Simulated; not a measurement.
# H_i in SrAl₂S₄: formation energy and charge states

An H interstitial, placed behind an S atom, on its antibonding side (H_i) in SrAl₂S₄ (Cccm), in a supercell of 56 atoms, by LDA, at geometries from PBEsol. Formation energies are given with chemical potentials of the pure elements. The solid line is the lowest formation energy, dotted lines continue each charge state, and the slope is the charge.

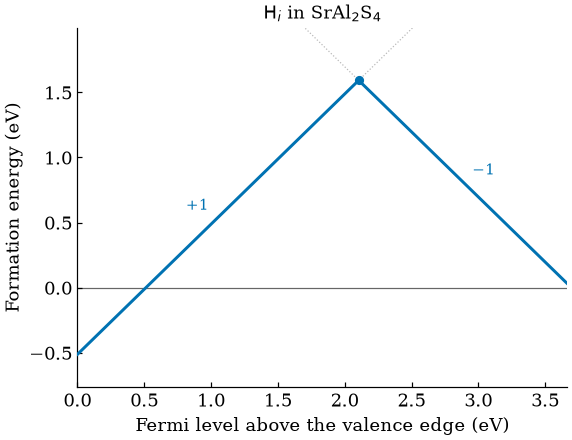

As the Fermi level rises through the gap, the lowest state goes +1 → −1. The transition level is ε(+1/−1) = 2.10 eV above the valence edge. 0 is never the lowest state: the defect goes from +1 straight to −1, which is called negative-U behaviour. The formation energy is negative below about 0.5 eV; the crystal would take up the defect until the Fermi level leaves that range.

Charge states from +1 to −1 were run. Only this site was run; in some charge states another one may be lower. The corrections for finite cell size reach 0.24 eV. LDA gives a gap of 3.67 eV, probably less than the measured one, and it can misplace deep levels by an eV or more. H is taken from the pure element. If one of its compounds is more stable under these conditions, the defect costs more, by the same amount in every charge state. The host's structure is taken as given; whether SrAl₂S₄ has it at room conditions isn't tested.

Values given without a source come from calculations.

Measured cost of this study's runs, whether or not they are used above, all on 4 threads of Arm Neoverse V2, shared host:

| run | level | formula | atoms | charge | k-mesh | cutoff | wall time |
| --- | --- | --- | --- | --- | --- | --- | --- |
| SCF | LDA | Sr8Al16HS32 | 57 | -1 | 1×1×1 | 420 eV | 7.6 s |
| SCF | LDA, spin-polarised | Sr8Al16HS32 | 57 | 0 | 1×1×1 | 420 eV | 19 s |
| SCF | LDA | Sr8Al16HS32 | 57 | +1 | 1×1×1 | 420 eV | 7.7 s |
| SCF and bands | LDA | SrAl2S4 | 28 | 0 | 1×1×2 | 420 eV | 4.3 min |
| place-levels (post-processing) | LDA | Sr8Al16HS32 | 57 | 0 | – | – | 0.16 s |

Each time is that of one step. Some steps read the files of earlier runs, which need not all be listed here.
